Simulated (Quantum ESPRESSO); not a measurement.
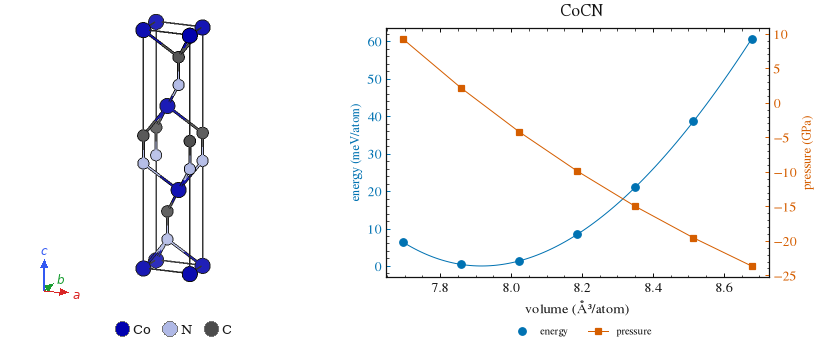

**Figure.** Energy and pressure against volume for CoCN, space group R3m (No. 160). The conventional cell is drawn beside the plot.

A third-order Birch–Murnaghan fit gives V0 = 7.92 Å³/atom, B0 = 313 GPa and B′ = 4.3. The energy is 6.36 meV/atom at volume 7.6955 Å³/atom and 60.56 meV/atom at 8.6779 Å³/atom; the lowest computed point is at volume 7.8592 Å³/atom (0.42 meV/atom), and no other minimum shows. The pressure falls from 9.23 GPa at volume 7.6955 Å³/atom to −23.64 GPa at 8.6779 Å³/atom, and changes sign near 7.91 Å³/atom.

Method: plane-wave DFT, collinear spins; energies at scaled volumes of the given cell, shape and fractions fixed, counted from the fit's minimum, third-order Birch-Murnaghan fit (Quantum ESPRESSO 7.5). Level: PBEsol, collinear spin.

- k mesh: 11×11×11
- occupations: Fermi–Dirac
- smearing width: 0.05 eV
- potentials: GBRV 1.5 PBEsol
- wave cutoff: 761.9 eV
- density cutoff: 6095 eV

Cell as given: a = 3.954 Å, b = 3.954 Å, c = 3.954 Å, α = 41.54°, β = 41.54°, γ = 41.54°; 3 atoms.

Keep in mind: shape and atomic fractions are frozen while scaling, which makes layered, chain and framework solids too stiff.

Input of the run:
```
&CONTROL
  calculation = 'scf'
  prefix = 'pwscf'
  outdir = './tmp'
  pseudo_dir = './pseudo'
  tprnfor = .true.
  tstress = .true.
  disk_io = 'nowf'
/
&SYSTEM
  ibrav = 0
  nat = 3
  ntyp = 3
  ecutwfc = 56
  ecutrho = 448
  nbnd = 23
  occupations = 'smearing'
  smearing = 'fd'
  degauss = 0.00367493
  nspin = 2
  starting_magnetization(1) = 0.1176
  starting_magnetization(2) = 0
  starting_magnetization(3) = 0
/
&ELECTRONS
  conv_thr = 6d-10
  electron_maxstep = 120
  mixing_beta = 0.3
/
ATOMIC_SPECIES
Co    58.9332 co_pbesol_v1.2.uspp.F.UPF
N     14.0070 n_pbesol_v1.2.uspp.F.UPF
C     12.0110 c_pbesol_v1.2.uspp.F.UPF
CELL_PARAMETERS angstrom
   1.4019882300    0.8094382820    3.6070378002
  -1.4019882300    0.8094382820    3.6070378002
   0.0000000000   -1.6188765640    3.6070378002
ATOMIC_POSITIONS crystal
Co     0.0025050000    0.0025050000    0.0025050000
N      0.5618340000    0.5618340000    0.5618340000
C      0.4448776700    0.4448776700    0.4448776700
K_POINTS automatic
11 11 11 0 0 0
```

Command:
```bash
OMP_NUM_THREADS=1 mpirun -n 2 pw.x -nk 2 -in pw.in > pw.out
```

Cost: the PBEsol equation of state behind this (3 atoms in its input) took 19 min (wall time) on 2 MPI ranks of Arm Neoverse V2. The host was shared with other jobs.
